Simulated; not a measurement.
# FeSb: a trial structure relaxed

Where does FeSb go from the start given, structure reported for this formula (P6_3/mmc, No. 194)?

The COD entry's cell or inner coordinates are ideal or old and differ from later refinements, so a difference from it is no clean test against experiment.

Computed with an electronic-structure code (DFT PBE, scalar-relativistic, plane waves, PAW, unless a step's input says otherwise).

## 1. The structure to begin with

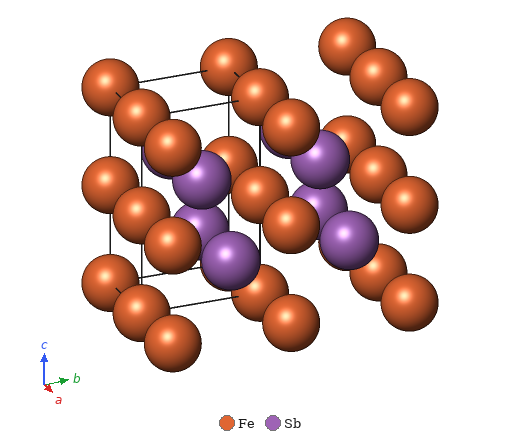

The starting structure, seen slightly off an axis (iron orange, antimony purple). 2×2×1 cells are drawn. Atoms on the faces are drawn again on the opposite ones.

As a file:

```
CELL_PARAMETERS angstrom
4.06000 0.00000 0.00000
-2.03000 3.51606 0.00000
0.00000 0.00000 5.13000
ATOMIC_POSITIONS crystal
Fe 0.00000 0.00000 0.00000
Fe 0.00000 0.00000 0.50000
Sb 0.33333 0.66667 0.25000
Sb 0.66667 0.33333 0.75000
```

## 2. Probe: one point at the start

File input.yaml:

```yaml
crystal:
  lattice:
    - [4.0599986406, 0.0, 0.0]
    - [-2.0299993203, 3.5160619621, 0.0]
    - [0.0, 0.0, 5.13]
  atoms:
    - { symbol: Fe, position: [0.0, 0.0, 0.0], spin: 4.0 }
    - { symbol: Fe, position: [0.0, 0.0, 0.5], spin: 4.0 }
    - { symbol: Sb, position: [0.3333333333, 0.6666666667, 0.25] }
    - { symbol: Sb, position: [0.6666666667, 0.3333333333, 0.75] }
basis:
  ecutwfc: 420
kpoints:
  mp_grid: { grid: [6, 6, 4] }
hamiltonian:
  xc: pbe
scf:
  occupations: { method: gaussian, width: 0.1 }
  lower_state_search: "off"
output:
  forces: true
  stress: true
  eigenvalues: true
  populations: true
magnetization:
  spin_polarized: true
```

Run with:

```sh
$ dft run input.yaml --threads 1 --pin off --max-ram 2560MiB --backend cpu --events-out ev --progress --plain --runs-dir out
```

Log (excerpt; [...] marks lines left out):

```text
Warning: RAYON_NUM_THREADS=1 ignored (pool sized by the plan → 1); use --threads N
[...]
Pseudopotentials: kind: paw
Pseudopotential: Fe, paw, valence charge 16, recommended cutoff 420 eV (normal), Fe.paw
Pseudopotential: Sb, paw, valence charge 15, recommended cutoff 420 eV (normal), Sb.paw
Functional definition: PBE
[...]
Crystal: 4 atoms, lattice volume = 73.232 Å³
Basis set: ecut = 420 eV, 1421 PW (Γ), exchange–correlation on 60×60×72 points (8 copies of the dense FFT grid, shifted against one another)
Bands: 42, of which v1, the nominal top of the filled ones, is band 31 counted from 1 (30 counted from 0)
Symmetry: 24 space group operations
Space group: P63/mmc (ITA 194), of the structure as read, at distance tolerance 4.2e-5 Å
Magnetic group: BNS 194.263 (UNI 1493), of the structure as read, at distance tolerance 4.2e-5 Å
k-points: 21 of 144
[...]
Starting moments: Σ|m| = 8 μB on 2 of 4 sites
[...]
SCF iter   1: F=—  HF=-21930.146000 eV  |F-HF|=—  |Δ(HF+E_count)|=         —  Δρ=1.36e-1 (↑5.30e-2 ↓1.36e-1)  dr2=9.76e0  dr2_m=5.67e0  M=4.091 μB ∫|m|=4.867 μB  β_m=0.30  ethr=3.10e-3  ⟨swp⟩=7.8  Hψ=7241  notcnv=0  defer=9
[...]
spin=Collinear: Kerker preconditioning applied to the charge; magnetization (m = ρ↑ − ρ↓) channel mixes plain (no charge-response kernel on spin).
[...]
spin-set hold released at iteration 2 (the charge has settled, or the pull on large starting moments outlasts its swing): the magnetisation degrees of freedom join the quasi-Newton model from the next iteration; the mixer history was flushed
[...]
SCF iter  13: F=-21929.788495 eV  HF=-21929.788496 eV  |F-HF|=2.52e-8  |Δ(HF+E_count)|=   1.60e-8  Δρ=3.78e-6 (↑3.29e-6 ↓3.78e-6)  dr2=2.87e-8  dr2_m=2.48e-10  M=3.059 μB ∫|m|=3.681 μB  ethr=1.61e-10  ⟨swp⟩=10.1  Hψ=7292  notcnv=0
[...]
SCF converged after 13 iterations
Magnetization: 3.0594 μB (32.5297 up, 29.4703 down)
Absolute magnetization: 3.6829 μB (∫|ρ↑−ρ↓|, with the PAW one-centre terms)
Spin contamination: 0.1180 ħ² per cell (⟨S²⟩ above its minimum at these occupations)
Per-site moments (μB) at R_I (Å): [(1.6483873994776719, 1.0580625), (1.648387399477671, 1.0580625), (-0.06750098501808736, 1.1021808494522076), (-0.06750098501808703, 1.1021808494522076)]
Free energy (F): -21929.788495 eV
[...]
E sigma→0 (E₀):  -21929.776967 eV
Entropy (-TS):   -0.023057 eV (-5.764 meV/atom)
Fermi energy:    14.276250 eV
[...]
--- Forces (eV/Å), atoms counted from 1 ---
  atom   1  Fe     0.00000000     0.00000000     0.00000000
  atom   2  Fe     0.00000000     0.00000000     0.00000000
  atom   3  Sb     0.00000000     0.00000000     0.00000000
  atom   4  Sb     0.00000000     0.00000000     0.00000000
[...]
--- Stress (GPa, compression-positive) ---
       -2.613439      -0.000000       0.000000
        0.000000      -2.613439       0.000000
        0.000000       0.000000      -5.709778
  P = ⅓ Tr σ = -3.6456 GPa (-36.456 kbar)
--- Band table (eV; the first three rows and the last of 42) ---
[...]
--- Löwdin populations: 4 sites ---
  site symbol       q [e]    m [muB]
     0     Fe     15.7239     1.6835
     1     Fe     15.7239     1.6835
     2     Sb     15.0578    -0.1344
     3     Sb     15.0578    -0.1344
  spilling = 0.007042 (of n_electrons = 62.000000)
```

Wall time 13 s (1 thread of Arm Neoverse V1, shared host); peak memory 0.41 GiB.

By site:

```
atom  moment in the atom's sphere (μB)  Löwdin electrons
 Fe1                              1.65             15.72
 Fe2                              1.65             15.72
 Sb3                             -0.07             15.06
 Sb4                             -0.07             15.06
```

The Löwdin counts miss 0.44 of the 62 electrons, which the atomic orbitals do not span, so they are no charges.

From the probe: pressure -3.6 GPa, largest force 0.00 eV/Å, gap on this mesh none (metal). The gap decides the next run's mesh: 12×12×10 points.

## 3. Full relaxation

File input.yaml:

```yaml
crystal:
  lattice:
    - [4.0599986406, 0.0, 0.0]
    - [-2.0299993203, 3.5160619621, 0.0]
    - [0.0, 0.0, 5.13]
  atoms:
    - { symbol: Fe, position: [0.0, 0.0, 0.0], spin: 1.81 }
    - { symbol: Fe, position: [0.0, 0.0, 0.5], spin: 1.81 }
    - { symbol: Sb, position: [0.3333333333, 0.6666666667, 0.25] }
    - { symbol: Sb, position: [0.6666666667, 0.3333333333, 0.75] }
basis:
  ecutwfc: 420
kpoints:
  mp_grid: { grid: [12, 12, 10] }
hamiltonian:
  xc: pbe
scf:
  occupations: { method: gaussian, width: 0.1 }
output:
  forces: true
  stress: true
  eigenvalues: true
  populations: true
magnetization:
  spin_polarized: true
relax:
  adjacent_minimum: "off"
  f_tol: 0.01
  max_steps: 80
  cell: { stress_tol: 0.05 }
```

Run with:

```sh
$ dft run input.yaml --threads 1 --pin off --max-ram 2560MiB --backend cpu --events-out ev --progress --plain --runs-dir out
```

Log:

```text
Warning: RAYON_NUM_THREADS=1 ignored (pool sized by the plan → 1); use --threads N
Engine: dft, aarch64-unknown-linux-gnu
[... 4 set-up lines as earlier in the session ...]
  parameter kappa = 0.804
  parameter beta = 0.06672455060314922
  exchange = pbe_x(kappa = kappa, mu = beta*pi^2/3)
  correlation = pbe_c(beta = beta)
Crystal: 4 atoms, lattice volume = 73.232 Å³
Basis set: ecut = 420 eV, 1421 PW (Γ), exchange–correlation on 60×60×72 points (8 copies of the dense FFT grid, shifted against one another)
Bands: 40, of which v1, the nominal top of the filled ones, is band 31 counted from 1 (30 counted from 0)
[... 2 set-up lines as earlier in the session ...]
Magnetic group: BNS 194.263 (UNI 1493), of the structure as read, at distance tolerance 4.2e-5 Å
k-points: 114 of 1440
Non-local potential: Fe, projectors of the file, l = 0: 3, l = 1: 2, l = 2: 3, l = 3: 1
Non-local potential: Sb, projectors of the file, l = 0: 2, l = 1: 2, l = 2: 2, l = 3: 2
PAW form: soft (Blöchl's): semilocal exchange-correlation on the pseudo side does not see the compensation charge
PAW one-centre angular grid: Fe, 590 points (default); XC on 64 Gauss nodes
PAW one-centre angular grid: Sb, 590 points (default); XC on 64 Gauss nodes
Initial density: superposition of atomic densities (chi_scale 0.1, normalization cell)
Starting moments: Σ|m| = 3.62 μB on 2 of 4 sites
Initial wavefunctions: pseudopotential atomic-orbital guess
Functional: x = pbe(κ = 0.804, μ = 0.2195149727645171), c = pbe(β = 0.06672455060314922)
iter 1 solved again at ethr=2.12e-3 eV; its pass at ethr=3.10e-3 eV (dr2=1.32e0 eV) is discarded
SCF iter   1: F=—  HF=-21927.604401 eV  |F-HF|=—  |Δ(HF+E_count)|=         —  Δρ=2.51e-2 (↑1.97e-2 ↓2.51e-2)  dr2=1.33e0  dr2_m=1.06e-1  M=3.356 μB ∫|m|=3.829 μB  β_m=0.30  ethr=2.12e-3  ⟨swp⟩=1.1  Hψ=46218  notcnv=0
Mixer restart at iter 1: flushing history
preconditioner: auto → Kerker (q_TF=auto, 2.654 Å⁻¹)  [metal: Δε(μ)=0.006 eV  Ē_g=17.868 eV  σ=0.100 eV  W_gap=0.03  n_scr=22 (ndim 8)  ℏωp=29.4 eV  f_vac=0.000  D(μ)=4.77/eV (n_scr^D=52)]
spin=Collinear: Kerker preconditioning applied to the charge; magnetization (m = ρ↑ − ρ↓) channel mixes plain (no charge-response kernel on spin).
SCF iter   2: F=—  HF=-21928.378866 eV  |F-HF|=—  |Δ(HF+E_count)|=   7.74e-1  Δρ=1.82e-2 (↑1.82e-2 ↓1.76e-2)  dr2=1.31e0  dr2_m=5.64e-2  M=3.315 μB ∫|m|=3.830 μB  β_m=0.65  ethr=2.12e-3  ⟨swp⟩=2.0  Hψ=10936  notcnv=0
SCF iter   3: F=—  HF=-21929.636842 eV  |F-HF|=—  |Δ(HF+E_count)|=    1.26e0  Δρ=1.25e-2 (↑1.11e-2 ↓1.25e-2)  dr2=8.71e-1  dr2_m=8.48e-3  M=3.203 μB ∫|m|=3.801 μB  β_m=0.82  ethr=2.11e-3  ⟨swp⟩=2.1  Hψ=12529  notcnv=0  defer=502
SCF iter   4: F=—  HF=-21929.794729 eV  |F-HF|=—  |Δ(HF+E_count)|=   1.58e-1  Δρ=8.40e-3 (↑4.46e-3 ↓8.40e-3)  dr2=1.88e-1  dr2_m=3.81e-3  M=3.028 μB ∫|m|=3.699 μB  β_m=0.82  ethr=1.41e-3  ⟨swp⟩=2.4  Hψ=13582  notcnv=0  defer=654
SCF iter   5: F=—  HF=-21929.749266 eV  |F-HF|=—  |Δ(HF+E_count)|=         —  Δρ=1.26e-2 (↑1.26e-2 ↓3.73e-3)  dr2=1.56e-1  dr2_m=1.40e-2  M=2.889 μB ∫|m|=3.532 μB  β_m=0.82  ethr=3.03e-4  ⟨swp⟩=2.1  Hψ=14303  notcnv=0  defer=642
Mixer restart at iter 5: flushing history
SCF iter   6: F=—  HF=-21929.812026 eV  |F-HF|=—  |Δ(HF+E_count)|=   6.28e-2  Δρ=9.37e-3 (↑9.37e-3 ↓4.62e-3)  dr2=7.02e-2  dr2_m=4.37e-3  M=2.967 μB ∫|m|=3.606 μB  β_m=0.64  ethr=2.52e-4  ⟨swp⟩=2.0  Hψ=17501  notcnv=0  defer=648
SCF iter   7: F=—  HF=-21929.776228 eV  |F-HF|=—  |Δ(HF+E_count)|=   3.58e-2  Δρ=2.70e-3 (↑2.70e-3 ↓1.60e-3)  dr2=1.63e-2  dr2_m=2.28e-4  M=2.931 μB ∫|m|=3.566 μB  β_m=0.69  ethr=1.13e-4  ⟨swp⟩=2.0  Hψ=18610  notcnv=0  defer=649
SCF iter   8: F=—  HF=-21929.776188 eV  |F-HF|=—  |Δ(HF+E_count)|=   4.03e-5  Δρ=5.71e-4 (↑5.71e-4 ↓4.93e-4)  dr2=5.18e-4  dr2_m=3.17e-6  M=2.942 μB ∫|m|=3.574 μB  β_m=0.84  ethr=2.63e-5  ⟨swp⟩=2.0  Hψ=12298  notcnv=0  defer=649
SCF iter   9: F=—  HF=-21929.776366 eV  |F-HF|=—  |Δ(HF+E_count)|=   1.78e-4  Δρ=4.69e-4 (↑1.93e-4 ↓4.69e-4)  dr2=1.99e-4  dr2_m=1.71e-5  M=2.934 μB ∫|m|=3.566 μB  β_m=0.92  ethr=8.36e-7  ⟨swp⟩=2.0  Hψ=12120  notcnv=0  defer=646
SCF iter  10: F=—  HF=-21929.776423 eV  |F-HF|=—  |Δ(HF+E_count)|=   5.64e-5  Δρ=1.55e-4 (↑4.24e-5 ↓1.55e-4)  dr2=2.04e-5  dr2_m=4.86e-6  M=2.927 μB ∫|m|=3.558 μB  β_m=0.93  ethr=3.21e-7  ⟨swp⟩=2.0  Hψ=11083  notcnv=0  defer=646
SCF iter  11: F=—  HF=-21929.776426 eV  |F-HF|=—  |Δ(HF+E_count)|=   3.08e-6  Δρ=4.82e-5 (↑2.21e-5 ↓4.82e-5)  dr2=4.94e-6  dr2_m=1.53e-7  M=2.925 μB ∫|m|=3.556 μB  β_m=0.96  ethr=3.30e-8  ⟨swp⟩=1.9  Hψ=11421  notcnv=0  defer=646
SCF iter  12: F=—  HF=-21929.776426 eV  |F-HF|=—  |Δ(HF+E_count)|=   1.52e-7  Δρ=1.46e-5 (↑1.46e-5 ↓7.44e-6)  dr2=1.59e-7  dr2_m=5.67e-8  M=2.925 μB ∫|m|=3.555 μB  β_m=0.98  ethr=7.96e-9  ⟨swp⟩=2.0  Hψ=11377  notcnv=0  defer=646
SCF iter  13: F=—  HF=-21929.776426 eV  |F-HF|=—  |Δ(HF+E_count)|=   3.03e-8  Δρ=1.47e-5 (↑3.58e-6 ↓1.47e-5)  dr2=2.30e-7  dr2_m=2.84e-8  M=2.925 μB ∫|m|=3.555 μB  β_m=0.98  ethr=2.57e-10  ⟨swp⟩=2.0  Hψ=14500  notcnv=0  defer=646
SCF iter  14: F=—  HF=-21929.776426 eV  |F-HF|=—  |Δ(HF+E_count)|=   5.27e-8  Δρ=3.26e-6 (↑3.26e-6 ↓2.18e-6)  dr2=2.12e-9  dr2_m=4.14e-9  M=2.925 μB ∫|m|=3.556 μB  β_m=0.99  ethr=2.57e-10  ⟨swp⟩=2.0  Hψ=11856  notcnv=0  defer=646
SCF iter  15: F=-21929.776426 eV  HF=-21929.776426 eV  |F-HF|=9.86e-9  |Δ(HF+E_count)|=   2.32e-9  Δρ=2.22e-6 (↑1.53e-6 ↓2.22e-6)  dr2=1.08e-8  dr2_m=1.02e-10  M=2.925 μB ∫|m|=3.556 μB  ethr=3.42e-12  ⟨swp⟩=7.0  Hψ=36820  notcnv=0
SCF 1 converged in 15 iterations: F = -21929.776426 eV  dr2 = 1.08e-8
relax step   1: F+E_penalty+E_count = -21929.77642588 eV  Δ(F+E_penalty+E_count) = +0.000e0 eV  max|allowed force component| = 5.204e-18 eV/Å  Δτ_max = 0.0000 Å  P = -4.046 GPa  Ω = 73.232 Å³  (15 SCF iters, dr2 threshold 1.00e-7 eV, accepted)
[... 20 lines left out ...]
relax step   2: F+E_penalty+E_count = -21929.82368897 eV  Δ(F+E_penalty+E_count) = -4.726e-2 eV  max|allowed force component| = 3.701e-17 eV/Å  Δτ_max = 0.0000 Å  P = +0.682 GPa  Ω = 69.685 Å³  energy of the carried Pulay correction = +1.426e-3 eV  (11 SCF iters, dr2 threshold 4.00e-7 eV, accepted)
[... 14 lines left out ...]
relax step   3: F+E_penalty+E_count = -21929.82458478 eV  Δ(F+E_penalty+E_count) = -8.958e-4 eV  max|allowed force component| = 9.830e-18 eV/Å  Δτ_max = 0.0000 Å  P = -0.080 GPa  Ω = 70.193 Å³  energy of the carried Pulay correction = +1.222e-3 eV  (9 SCF iters, dr2 threshold 4.00e-7 eV, accepted)
[... 12 lines left out ...]
relax step   4: F+E_penalty+E_count = -21929.82462949 eV  Δ(F+E_penalty+E_count) = -4.471e-5 eV  max|allowed force component| = 5.551e-17 eV/Å  Δτ_max = 0.0000 Å  P = -0.005 GPa  Ω = 70.149 Å³  energy of the carried Pulay correction = +1.241e-3 eV  (7 SCF iters, dr2 threshold 6.39e-8 eV, accepted)
[... 15 lines left out ...]
relax step   5: F+E_penalty+E_count = -21929.82332009 eV  Δ(F+E_penalty+E_count) = +1.309e-3 eV  max|allowed force component| = 6.072e-17 eV/Å  Δτ_max = 0.0000 Å  P = +0.006 GPa  Ω = 70.149 Å³  stress off target by 1.05e-2 GPa  SCF on the basis re-selected at this cell (its energy is not comparable with the rows above)  (10 SCF iters)
basis re-selected at this cell: Δ(F+E_penalty+E_count) = +1.309e-3 eV, ΔP = +0.011 GPa vs the last step (what re-selecting the basis moved, of the pressure what is left beyond the Pulay correction that the steps carried, after the strain that the cell walked since its last selection, with what the two solves' SCF thresholds leave and, on support functions, any second-order correction that the steps lacked; it is no measure of the basis error at this ecutwfc). The dense FFT grid was sized anew with the basis: this SCF ran on 27×27×36 points, the steps before it on 30×30×36, so part of this shift can come from that change (see relax.cell in the input reference). This SCF's stress stands 1.05e-2 GPa from its target on what of the cell is left free (relax.cell.stress_tol is 5.00e-2 GPa) and its largest allowed force component is 6.07e-17 eV/Å (relax.f_tol is 1.00e-2 eV/Å): within both
SCF converged after 10 iterations
Magnetization: 2.5498 μB (32.2749 up, 29.7251 down)
Absolute magnetization: 3.1138 μB (∫|ρ↑−ρ↓|, with the PAW one-centre terms)
Spin contamination: 0.0935 ħ² per cell (⟨S²⟩ above its minimum at these occupations)
Per-site moments (μB) at R_I (Å): [(1.3849258020478805, 1.0323986198357924), (1.3849258020478794, 1.0323986198357924), (-0.06005655146171689, 1.0882546222504805), (-0.06005655146171705, 1.0882546222504803)]
Free energy (F): -21929.823320 eV
Harris-Foulkes:  -21929.823320 eV  (|F-HF|=3.64e-12)
Internal energy: -21929.800840 eV  (E = F + TS)
E sigma→0 (E₀):  -21929.812080 eV
Entropy (-TS):   -0.022480 eV (-5.620 meV/atom)
Fermi energy:    15.018193 eV
--- Per-component energies (eV) ---
  E_band       = -716.026669
  E_kinetic    = 1124.959154
  E_local      = -7822.908508  (includes V_loc(G=0)·N_el)
  E_nonlocal   = 1166.917348
  E_hartree    = 3456.402527
  E_xc         = -514.403852
  E_vxc        = -498.824090  (∫ρ·V_xc dr)
  E_paw        = -11890.229552  (= ΣΔE_a)
  E_vpaw       = -1598.977422  (= ΣTr[D̂ρ^β])
  E_aug_tail   = 0.001586  (compensation charges beyond the density's cutoff)
  E_ewald      = -7450.539543
  E_smearing   = -0.022480  (= −TS)
  E_closure    = -0.000000  (closes the sum)
  Σ components = -21929.823320   (vs F -21929.823320, Δ=0.00e0)
--- Forces (eV/Å), atoms counted from 1 ---
  atom   1  Fe     0.00000000    -0.00000000     0.00000000
  atom   2  Fe     0.00000000    -0.00000000     0.00000000
  atom   3  Sb    -0.00000000     0.00000000     0.00000000
  atom   4  Sb    -0.00000000    -0.00000000     0.00000000
  max |Σ_I F_I| component: 9.25e-18 eV/Å
--- Stress (GPa, compression-positive) ---
        0.010500      -0.000000       0.000000
        0.000000       0.010500       0.000000
        0.000000       0.000000      -0.002478
  P = ⅓ Tr σ = 0.0062 GPa (0.062 kbar)
--- Band table (eV; the first three rows and the last of 228) ---
  k-point 0 ↑: bands = ["-72.3343", "-72.3061", "-38.7592", "-38.5189", "-38.3055", "-38.3055", "-38.2796", "-38.2796", "-13.9786", "-13.9786", "-13.9611", "-13.9403", "-13.9149", "-13.9149", "-13.8912", "-13.8912", "-13.8889", "-13.8889", "2.4722", "7.1854", "9.3430", "11.1414", "11.1414", "12.0176", "12.5351", "12.5351", "13.5550", "13.5550", "14.1847", "14.1847", "15.7052", "15.7052", "16.1238", "18.0506", "18.0779", "18.0779", "19.1668", "20.8724", "21.6426", "21.6426"]
[... 3 lines left out ...]
--- Relaxed structure (4 steps of the walk, 4 accepted, 1 SCFs on fresh bases) ---
  F+E_penalty+E_count = -21929.82332009 eV   max|allowed force component| = 6.072e-17 eV/Å   (the final SCF, on the basis selected at the relaxed cell)
  cell:  # Å, volume = 70.1492 Å³
    - [4.022715435645956, 0.0, 0.0]
    - [-2.011357717822978, 3.4837737594651825, 0.0]
    - [0.0, 0.0, 5.0055690658705085]
  atoms:
    - { symbol: Fe, position: [-1.5775900879947566e-34, -3.238013078808393e-35, -3.9106764627746015e-35] }
    - { symbol: Fe, position: [2.0520851132257116e-34, -6.147945537296993e-35, 0.5] }
    - { symbol: Sb, position: [0.3333333333333333, 0.6666666666666667, 0.25] }
    - { symbol: Sb, position: [0.6666666666666667, 0.3333333333333333, 0.75] }
--- Löwdin populations: 4 sites ---
  site symbol       q [e]    m [muB]
     0     Fe     15.7786     1.4204
     1     Fe     15.7786     1.4204
     2     Sb     14.9985    -0.1248
     3     Sb     14.9985    -0.1248
  spilling = 0.007192 (of n_electrons = 62.000000)
```

Wall time 4.8 min (1 thread of Arm Neoverse V1, shared host); peak memory 0.74 GiB.

Relaxation path:

```csv
step,E - E(step 1) (eV/cell),largest force component (eV/Å),pressure (GPa),volume (Å³)
1,0.0000,0.0000,-4.05,73.23
2,-0.0473,0.0000,0.68,69.68
3,-0.0482,0.0000,-0.08,70.19
4,-0.0482,0.0000,0.00,70.15
5,-0.0469,0.0000,0.01,70.15
```

Step 1 is the start. Step 5 repeats the geometry before it on a plane-wave basis chosen anew for that cell, so its energy need not be comparable with the rows above.

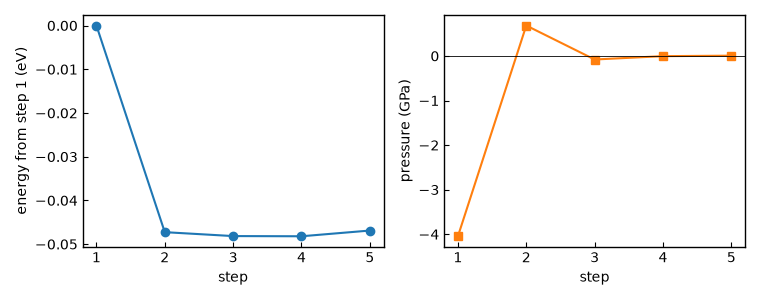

Energy and pressure along the relaxation.

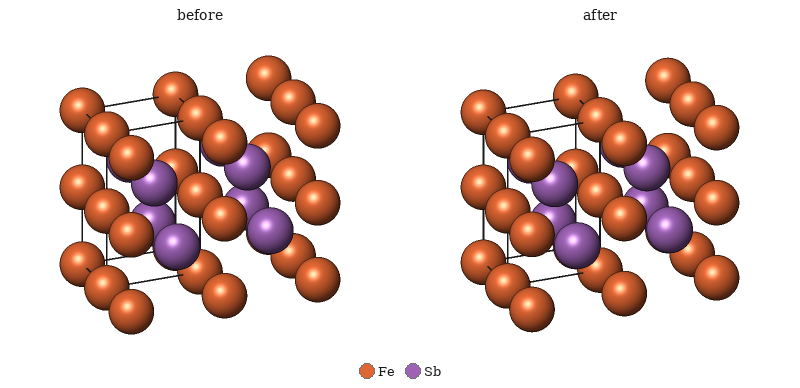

Before and after, at one scale.

|  | before | after | change |
| --- | --- | --- | --- |
| a (Å) | 4.060 | 4.023 | -0.9 % |
| b (Å) | 4.060 | 4.023 | -0.9 % |
| c (Å) | 5.130 | 5.006 | -2.4 % |
| volume (Å³/atom) | 18.31 | 17.54 | -4.2 % |
| shortest distance (Å) | 2.565 | 2.503 | -2.4 % |
| space group (0.01 Å) | P6_3/mmc | P6_3/mmc | same |

The run keeps the 24 symmetry operations of the start, so it could not have lowered the symmetry.

Site by site:

```
atom  moment in the atom's sphere (μB)  Löwdin electrons
 Fe1                              1.38             15.78
 Fe2                              1.38             15.78
 Sb3                             -0.06             15.00
 Sb4                             -0.06             15.00
```

The Löwdin counts miss 0.45 of the 62 electrons, which the atomic orbitals do not span, so they are no charges.

(Continued in part 2 of 2.)
